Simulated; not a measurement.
# Polarisability and absorbance of two-dimensional SiS2 (model structure)

Wanted: the polarisability per area and the absorbance of a SiS2 (model structure) sheet. The cell was made here by substitution or stacking, whether or not such a phase is known.

Program: an electronic-structure code. Level of theory: DFT, PBE, plane-wave PAW, default files, scalar-relativistic, independent-particle optical response without local fields. Results are calculated unless marked as measured.

## 1. Starting point

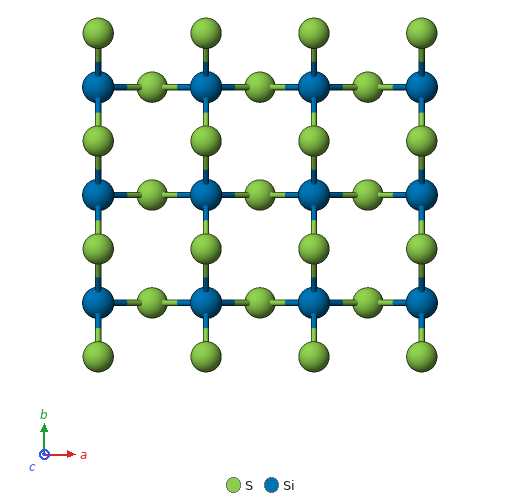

Start, viewed from above; sulfur green, silicon blue. 3×3×1 cells are drawn. Some periodic images of atoms are drawn too.

The cell holds 3 atoms: 2 S and 1 Si. Cell: a = 3.402 Å, b = 3.402 Å, c = 29.282 Å, α = 90.0°, β = 90.0°, γ = 90.0°. All Ge replaced by Si in a single layer of GeS2. Vacuum lies along c. The height across the vacuum is the one that the program set for its solve, not the one typed.

## 2. Relaxation

The structure was built or cut out here, so it is relaxed before any spectrum is computed.

This step: DFT, PBE, plane-wave PAW, default files, scalar-relativistic, relaxation.

Contents of input.yaml:

```yaml
crystal:
  lattice:
    - [3.40175097, 0.0, 0.0]
    - [0.0, 3.40175097, 0.0]
    - [0.0, 0.0, 18.80997154]
  atoms:
    - { symbol: S, position: [0.0, 0.0, 0.57286028] }
    - { symbol: S, position: [0.5, 0.5, 0.42713972] }
    - { symbol: Si, position: [0.0, 0.5, 0.5] }
  periodic: [true, true, false]
kpoints:
  mp_grid: { grid: [8, 8, 1] }
scf:
  occupations: { method: fermi_dirac, width: 0.05 }
hamiltonian:
  xc: pbe
  pseudopotentials: { kind: paw }
output:
  forces: true
  stress: true
relax:
  f_tol: 0.02
  max_steps: 50
  cell: {}
```

Launch:

```sh
> dft run input.yaml --threads 4 --pin off --max-ram 8192MiB --backend cpu --events-out ev --progress --plain --runs-dir out
```

Numbers of over 12 decimals in the logs are rounded to 6 here.

Log:

```text
Warning: crystal.periodic: the lattice vector that does not repeat stood 0.000° off the slab's normal, 18.810 Å along it as the deck builds it. The run solves the slab on a vector along the normal, 29.282 Å long, with every atom where it was (on the deck's vector they left 16.07 Å outside them, and the widest stretch free of ions among them is 1.37 Å). A fractional position that the run reports is one of the run's ce [...]
crystal.periodic: the lattice vector that does not repeat stood 0.000° off the slab's normal, 18.810 Å along it as the deck builds it. The run solves the slab on a vector along the normal, 29.282 Å long, with every atom where it was (on the deck's vector they left 16.07 Å outside them, and the widest stretch free of ions among them is 1.37 Å). A fractional position that the run reports is one of the run's cell, which [...]
Engine: dft, x86_64-unknown-linux-gnu
Pseudopotentials: kind: paw
Pseudopotential: S, paw, valence charge 6, recommended cutoff 420 eV (normal), S.paw
Pseudopotential: Si, paw, valence charge 4, recommended cutoff 420 eV (normal), Si.paw
Functional definition: PBE
  parameter kappa = 0.804
  parameter beta = 0.066725
  exchange = pbe_x(kappa = kappa, mu = beta*pi^2/3)
  correlation = pbe_c(beta = beta)
Crystal: 3 atoms, lattice volume = 338.849 Å³
Basis set: ecut = 420 eV, 6613 PW (Γ), exchange–correlation on 48×48×400 points (8 copies of the dense FFT grid, shifted against one another)
Bands: 12, of which v1, the nominal top of the filled ones, is band 8 counted from 1 (7 counted from 0)
Symmetry: 8 space group operations
Space group: P-4m2 (ITA 115), of the structure as read, at distance tolerance 7.0e-5 Å
k-points: 15 of 64
Non-local potential: S, projectors of the file, l = 0: 2, l = 1: 2, l = 2: 2
Non-local potential: Si, projectors of the file, l = 0: 2, l = 1: 2, l = 2: 2
PAW form: soft (Blöchl's): semilocal exchange-correlation on the pseudo side does not see the compensation charge
PAW one-centre angular grid: S, 110 points (default); XC on 64 Gauss nodes
PAW one-centre angular grid: Si, 110 points (default); XC on 64 Gauss nodes
Initial density: superposition of atomic densities (neutral atoms: chi_scale 0, normalization atom), corrected by the library's trained network
Initial wavefunctions: pseudopotential atomic-orbital guess
Functional: x = pbe(κ = 0.804, μ = 0.219515), c = pbe(β = 0.066725)
SCF iter   1: F=—  HF=-2441.668904 eV  |F-HF|=—  |Δ(HF+E_count)|=         —  Δρ=9.61e-4  dr2=4.56e-3  ethr=1.77e-3  ⟨swp⟩=12.3  Hψ=2028  notcnv=0
preconditioner: auto → none  [insulator: Δε(μ)=1.683 eV  Ē_g=10.186 eV  σ=0.050 eV  W_gap=1.00  n_scr=14 (ndim 8)  ℏωp=8.1 eV  f_vac=0.769  D(μ)=0.00/eV (n_scr^D=0)  ε∞_Penn≈1.6]
SCF iter   2: F=—  HF=-2441.667685 eV  |F-HF|=—  |Δ(HF+E_count)|=   1.22e-3  Δρ=4.98e-4  dr2=1.41e-3  ethr=2.85e-5  ⟨swp⟩=3.5  Hψ=569  notcnv=0
SCF iter   3: F=—  HF=-2441.667711 eV  |F-HF|=—  |Δ(HF+E_count)|=   2.66e-5  Δρ=2.36e-4  dr2=2.44e-4  ethr=8.84e-6  ⟨swp⟩=2.0  Hψ=270  notcnv=0
SCF iter   4: F=—  HF=-2441.667936 eV  |F-HF|=—  |Δ(HF+E_count)|=   2.25e-4  Δρ=1.03e-4  dr2=3.88e-5  ethr=1.53e-6  ⟨swp⟩=3.0  Hψ=345  notcnv=0
SCF iter   5: F=—  HF=-2441.668210 eV  |F-HF|=—  |Δ(HF+E_count)|=   2.74e-4  Δρ=2.99e-5  dr2=2.90e-6  ethr=2.42e-7  ⟨swp⟩=2.8  Hψ=337  notcnv=0
SCF iter   6: F=-2441.668228 eV  HF=-2441.668228 eV  |F-HF|=1.78e-7  |Δ(HF+E_count)|=   1.74e-5  Δρ=4.53e-6  dr2=5.84e-8  ethr=6.25e-10  ⟨swp⟩=5.3  Hψ=1103  notcnv=0
SCF 1 converged in 6 iterations: F = -2441.668228 eV  dr2 = 5.84e-8
  greatest PAW one-centre occupation: 0.863 electrons in one spin orbital (limit 2), on the S atom at site 1 (counted from 0), in its partial waves of l = 0
relax step   1: F+E_penalty+E_count = -2441.66822802 eV  Δ(F+E_penalty+E_count) = +0.000e0 eV  max|allowed force component| = 3.235e-1 eV/Å  Δτ_max = 0.0000 Å  P = -0.842 N/m  Ω = 338.849 Å³  fix = [c, alpha, beta]  reactions: c +0.000 N/m  (6 SCF iters, dr2 threshold 1.00e-7 eV, accepted)
Crystal: 3 atoms, lattice volume = 338.220 Å³
Initial density: handed on by an earlier stage of this run
Initial wavefunctions: those handed on with the density
iter 1 solved again at ethr=7.52e-6 eV; its pass at ethr=3.10e-3 eV (dr2=1.20e-3 eV) is discarded
SCF iter   1: F=—  HF=-2441.676083 eV  |F-HF|=—  |Δ(HF+E_count)|=         —  Δρ=5.78e-4  dr2=1.57e-3  ethr=7.52e-6  ⟨swp⟩=3.6  Hψ=1886  notcnv=0
preconditioner: auto → none  [insulator: Δε(μ)=1.690 eV  Ē_g=10.272 eV  σ=0.050 eV  W_gap=1.00  n_scr=14 (ndim 8)  ℏωp=8.1 eV  f_vac=0.769  D(μ)=0.00/eV (n_scr^D=0)  ε∞_Penn≈1.6]
SCF iter   2: F=—  HF=-2441.675760 eV  |F-HF|=—  |Δ(HF+E_count)|=   3.23e-4  Δρ=2.51e-4  dr2=4.76e-4  ethr=7.52e-6  ⟨swp⟩=2.2  Hψ=288  notcnv=0
SCF iter   3: F=—  HF=-2441.675654 eV  |F-HF|=—  |Δ(HF+E_count)|=   1.06e-4  Δρ=1.53e-4  dr2=6.68e-5  ethr=2.98e-6  ⟨swp⟩=2.1  Hψ=265  notcnv=0
SCF iter   4: F=—  HF=-2441.675803 eV  |F-HF|=—  |Δ(HF+E_count)|=   1.49e-4  Δρ=5.68e-5  dr2=7.41e-6  ethr=4.18e-7  ⟨swp⟩=2.4  Hψ=302  notcnv=0
SCF iter   5: F=-2441.675803 eV  HF=-2441.675803 eV  |F-HF|=4.97e-8  |Δ(HF+E_count)|=   1.63e-7  Δρ=1.16e-5  dr2=1.87e-7  ethr=1.87e-9  ⟨swp⟩=5.7  Hψ=1060  notcnv=0
SCF 2 converged in 5 iterations: F = -2441.675803 eV  dr2 = 1.87e-7
relax step   2: F+E_penalty+E_count = -2441.67580301 eV  Δ(F+E_penalty+E_count) = -7.575e-3 eV  max|allowed force component| = 4.292e-2 eV/Å  Δτ_max = 0.0183 Å  P = -0.426 N/m  Ω = 338.220 Å³  energy of the carried Pulay correction = +6.816e-6 eV  fix = [c, alpha, beta]  reactions: c -0.000 N/m  (5 SCF iters, dr2 threshold 3.00e-7 eV, accepted)
Crystal: 3 atoms, lattice volume = 335.902 Å³
Basis set: ecut = 420 eV, 6549 PW (Γ), exchange–correlation on 48×48×400 points (8 copies of the dense FFT grid, shifted against one another)
iter 1 solved again at ethr=2.11e-6 eV; its pass at ethr=3.10e-3 eV (dr2=3.37e-4 eV) is discarded
SCF iter   1: F=—  HF=-2441.676985 eV  |F-HF|=—  |Δ(HF+E_count)|=         —  Δρ=2.14e-4  dr2=2.95e-4  ethr=2.11e-6  ⟨swp⟩=3.7  Hψ=1869  notcnv=0
preconditioner: auto → none  [insulator: Δε(μ)=1.690 eV  Ē_g=10.305 eV  σ=0.050 eV  W_gap=1.00  n_scr=14 (ndim 8)  ℏωp=8.1 eV  f_vac=0.768  D(μ)=0.00/eV (n_scr^D=0)  ε∞_Penn≈1.6]
SCF iter   2: F=—  HF=-2441.676917 eV  |F-HF|=—  |Δ(HF+E_count)|=   6.82e-5  Δρ=9.94e-5  dr2=8.56e-5  ethr=1.84e-6  ⟨swp⟩=2.1  Hψ=266  notcnv=0
SCF iter   3: F=—  HF=-2441.677058 eV  |F-HF|=—  |Δ(HF+E_count)|=   1.41e-4  Δρ=5.04e-5  dr2=1.08e-5  ethr=5.35e-7  ⟨swp⟩=2.7  Hψ=314  notcnv=0
SCF iter   4: F=—  HF=-2441.677056 eV  |F-HF|=—  |Δ(HF+E_count)|=   1.60e-6  Δρ=1.89e-5  dr2=1.08e-6  ethr=6.75e-8  ⟨swp⟩=2.9  Hψ=333  notcnv=0
SCF iter   5: F=-2441.677056 eV  HF=-2441.677056 eV  |F-HF|=1.78e-8  |Δ(HF+E_count)|=   6.05e-8  Δρ=4.62e-6  dr2=5.26e-8  ethr=1.75e-9  ⟨swp⟩=6.6  Hψ=862  notcnv=0
SCF 3 converged in 5 iterations: F = -2441.677056 eV  dr2 = 5.26e-8
relax step   3: F+E_penalty+E_count = -2441.67705634 eV  Δ(F+E_penalty+E_count) = -1.253e-3 eV  max|allowed force component| = 5.647e-3 eV/Å  Δτ_max = 0.0001 Å  P = -0.066 N/m  Ω = 335.902 Å³  energy of the carried Pulay correction = +3.206e-5 eV  fix = [c, alpha, beta]  reactions: c -0.000 N/m  (5 SCF iters, dr2 threshold 2.80e-7 eV, accepted)
[...]
relax step   4: F+E_penalty+E_count = -2441.67710841 eV  Δ(F+E_penalty+E_count) = -5.206e-5 eV  max|allowed force component| = 3.295e-4 eV/Å  Δτ_max = 0.0011 Å  P = +0.001 N/m  Ω = 335.338 Å³  energy of the carried Pulay correction = +3.823e-5 eV  fix = [c, alpha, beta]  reactions: c +0.000 N/m  (5 SCF iters, dr2 threshold 6.80e-9 eV, accepted)
Initial wavefunctions: pseudopotential atomic-orbital guess (no wavefunctions were taken with the density)
iter 1 solved again at ethr=2.78e-6 eV; its pass at ethr=3.10e-3 eV (dr2=4.44e-4 eV) is discarded
SCF iter   1: F=—  HF=-2441.676915 eV  |F-HF|=—  |Δ(HF+E_count)|=         —  Δρ=2.49e-6  dr2=7.10e-9  ethr=2.78e-6  ⟨swp⟩=4.1  Hψ=2749  notcnv=0
eigensolver tolerance schedule: the retry pair's looser diagonalisation over-reported the residual by 62547.25 of it (diagonalisation noise at an unbounded share of the residual, at the tolerance the schedule requests for it); recorded, not acted on — ethr = c·dr2/N_el stays at c = 1.0e-1
preconditioner: auto → none  [insulator: Δε(μ)=1.694 eV  Ē_g=10.305 eV  σ=0.050 eV  W_gap=1.00  n_scr=14 (ndim 8)  ℏωp=8.1 eV  f_vac=0.768  D(μ)=0.00/eV (n_scr^D=0)  ε∞_Penn≈1.6]
SCF iter   2: F=—  HF=-2441.677073 eV  |F-HF|=—  |Δ(HF+E_count)|=   1.59e-4  Δρ=1.25e-6  dr2=2.18e-9  ethr=4.44e-11  ⟨swp⟩=5.7  Hψ=685  notcnv=0
SCF iter   3: F=—  HF=-2441.677073 eV  |F-HF|=—  |Δ(HF+E_count)|=   1.60e-9  Δρ=8.12e-7  dr2=7.25e-10  ethr=1.36e-11  ⟨swp⟩=1.3  Hψ=217  notcnv=0
SCF iter   4: F=—  HF=-2441.677073 eV  |F-HF|=—  |Δ(HF+E_count)|=   1.85e-9  Δρ=1.26e-7  dr2=8.96e-11  ethr=4.53e-12  ⟨swp⟩=2.2  Hψ=315  notcnv=0
SCF iter   5: F=—  HF=-2441.677073 eV  |F-HF|=—  |Δ(HF+E_count)|=  4.96e-11  Δρ=9.26e-8  dr2=3.23e-11  ethr=1.00e-12  ⟨swp⟩=2.7  Hψ=312  notcnv=0
SCF iter   6: F=-2441.677073 eV  HF=-2441.677073 eV  |F-HF|=9.09e-12  |Δ(HF+E_count)|=  6.82e-12  Δρ=4.26e-8  dr2=4.22e-12  ethr=1.00e-12  ⟨swp⟩=8.1  Hψ=1016  notcnv=0
SCF 5 converged in 6 iterations: F = -2441.677073 eV  dr2 = 4.22e-12
relax step   5: F+E_penalty+E_count = -2441.67707306 eV  Δ(F+E_penalty+E_count) = +3.535e-5 eV  max|allowed force component| = 3.461e-4 eV/Å  Δτ_max = 0.0000 Å  P = +0.001 N/m  Ω = 335.338 Å³  fix = [c, alpha, beta]  reactions: c +0.000 N/m  stress off target by 6.17e-4 N/m on what of the cell is left free  SCF on the basis re-selected at this cell (its energy is not comparable with the rows above)  (6 SCF iters)
basis re-selected at this cell: Δ(F+E_penalty+E_count) = +3.535e-5 eV, ΔP = -0.001 N/m vs the last step (what re-selecting the basis moved, of the pressure what is left beyond the Pulay correction that the steps carried, after the strain that the cell walked since its last selection, with what the two solves' SCF thresholds leave and, on support functions, any second-order correction that the steps lacked; it is no m [...]
SCF converged after 6 iterations
Free energy (F): -2441.677073 eV
Harris-Foulkes:  -2441.677073 eV  (|F-HF|=9.09e-12)
Internal energy: -2441.677073 eV  (E = F + TS)
E sigma→0 (E₀):  -2441.677073 eV
Fermi energy:    -4.741378 eV
--- Per-component energies (eV) ---
  E_band       = -186.058650
  E_kinetic    = 255.596742
  E_local      = -12087.438288  (includes V_loc(G=0)·N_el)
  E_nonlocal   = 81.573072
  E_hartree    = 5899.151501
  E_xc         = -249.506611
  E_vxc        = -221.711200  (∫ρ·V_xc dr)
  E_paw        = -1713.315158  (= ΣΔE_a)
  E_vpaw       = -12.381983  (= ΣTr[D̂ρ^β])
  E_aug_tail   = 0.000009  (compensation charges beyond the density's cutoff)
  E_ewald      = 5372.261660
  E_smearing   = -0.000000  (= −TS)
  E_closure    = -0.000000  (closes the sum)
  Σ components = -2441.677073   (vs F -2441.677073, Δ=0.00e0)
--- Forces (eV/Å), atoms counted from 1 ---
  atom   1  S      0.00000000     0.00000000     0.00034615
  atom   2  S      0.00000000     0.00000000    -0.00034615
  atom   3  Si     0.00000000     0.00000000     0.00000000
  max |Σ_I F_I| component: 0.00e0 eV/Å
--- 2D stress c σ (N/m, compression-positive) ---
        0.000617       0.000000      -0.000000
        0.000000       0.000617       0.000000
       -0.000000       0.000000       0.000000
  P = ½ c Tr σ = 0.0006 N/m
--- Relaxed structure (4 steps of the walk, 4 accepted, 1 SCFs on fresh bases) ---
  F+E_penalty+E_count = -2441.67707306 eV   max|allowed force component| = 3.461e-4 eV/Å   (the final SCF, on the basis selected at the relaxed cell)
  cell:  # Å, volume = 335.3383 Å³
    - [3.384085, 0, 0]
    - [0, 3.384085, 0.0]
    - [0, 0.0, 29.281999]
  atoms:
    - { symbol: S, position: [0, 0, 0.367400] }
    - { symbol: S, position: [0.5, 0.5, 0.274973] }
    - { symbol: Si, position: [0, 0.5, 0.321187] }
```

It took 7.6 s on 4 threads of Intel Xeon Platinum 8259CL at 2.50GHz (Skylake/Cascade Lake), shared host; peak memory 0.57 GiB.

With the open boundary the program solves in a cell lengthened to 29.3 Å along the normal; volumes below are of that cell.

Step by step:

| step | energy less that of the first step (eV) | largest force component (eV/Å) | volume (Å³) |
| --- | --- | --- | --- |
| 1 | 0.0000 | 0.3235 | 338.85 |
| 2 | -0.0076 | 0.0429 | 338.22 |
| 3 | -0.0088 | 0.0056 | 335.90 |
| 4 | -0.0089 | 0.0003 | 335.34 |
| 5* | -0.0088 | 0.0003 | 335.34 |

Relaxation steps marked * repeat the geometry before them on a plane-wave basis chosen anew for their cell, so energy and pressure can jump there.

The run keeps the 8 symmetry operations that it works with, so distortions that break them were not tested.

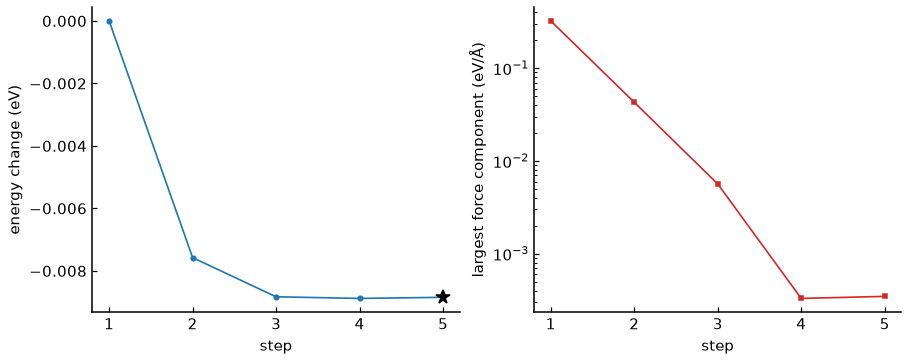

Energy and largest force along the relaxation. Stars mark steps on a basis chosen anew.

| cell as run | before | after | change |
| --- | --- | --- | --- |
| a (Å) | 3.402 | 3.384 | -0.5 % |
| b (Å) | 3.402 | 3.384 | -0.5 % |

The atoms that moved most (Å, along periodic axes as changes of fractional coordinates times the final cell, across vacuum about the mean position):

| atom | dx | dy | dz | length |
| --- | --- | --- | --- | --- |
| S1 | 0.000 | 0.000 | -0.017 | 0.017 |
| S2 | 0.000 | 0.000 | 0.017 | 0.017 |

Final coordinates:

```
S Si
1.0
     3.38408    0.00000    0.00000
     0.00000    3.38408    0.00000
     0.00000    0.00000   29.28200
S Si
2 1
Direct
  0.00000 0.00000 0.36740
  0.50000 0.50000 0.27497
  0.00000 0.50000 0.32119
```

The relaxation ends with a largest force component of 3.5e-4 eV/Å.

(Continued in part 2 of 2.)

[Logs are printed without paths, hosts, clocks, repeated set-up lines and the standing remarks that a program may print on its own settings, such as how far it seeks lower states.]

[Hosts, paths, dates, database ids (printed as entryN), source tags and the programs' standing remarks are cut or masked in the printed files.]
